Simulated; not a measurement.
# CrPdO₂: spin-wave dispersion

CrPdO₂, trigonal, space group R3̄m (No. 166), a = 2.944 Å and c = 18.058 Å. Magnons computed with LDA with a Hubbard term in FLEUR, from exchange couplings between the atomic moments.

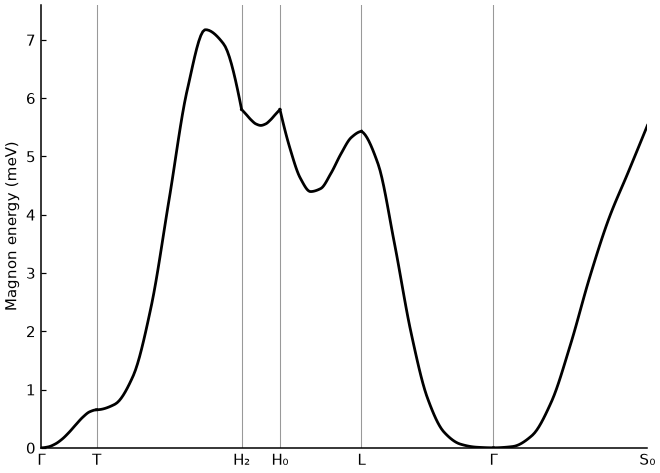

The order computed is ferromagnetic, with moments of 2.86 μB on Cr. The one branch reaches up to 7.2 meV, between H₂ and T, about 25 % of the way from H₂. From Γ towards T the lowest branch starts as the square of the wavevector, as it should in a ferromagnet; the stiffness in that direction is about 3.7 meV Å². The calculation is adiabatic: no gap from magnetic anisotropy, and no damping, which in a metal can wash out the upper branches.

Wall times in the study that this comes from, which may hold more runs than are used here (FLEUR, CrPdO2, 4 atoms), all on 8 MPI ranks of Intel Xeon at 2.50GHz (Skylake/Cascade Lake), shared host:

| run | level | k-mesh | q-mesh | wall time |
| --- | --- | --- | --- | --- |
| SCF | LDA+U, LAPW, spin-polarised | 8×8×8 | – | 23 min |
| force theorem on a stored density | LDA+U, LAPW, spin-orbit | 8×8×8 | – | 7.1 min |
| force theorem on a stored density | LDA+U, LAPW, spin-orbit | 14×14×14 | – | 25 min |
| force theorem on a stored density | LDA+U, LAPW | 8×8×8 | 4×4×4 | 30 min |

Each time is that of one step. Some steps read the files of earlier runs, which need not all be listed here.
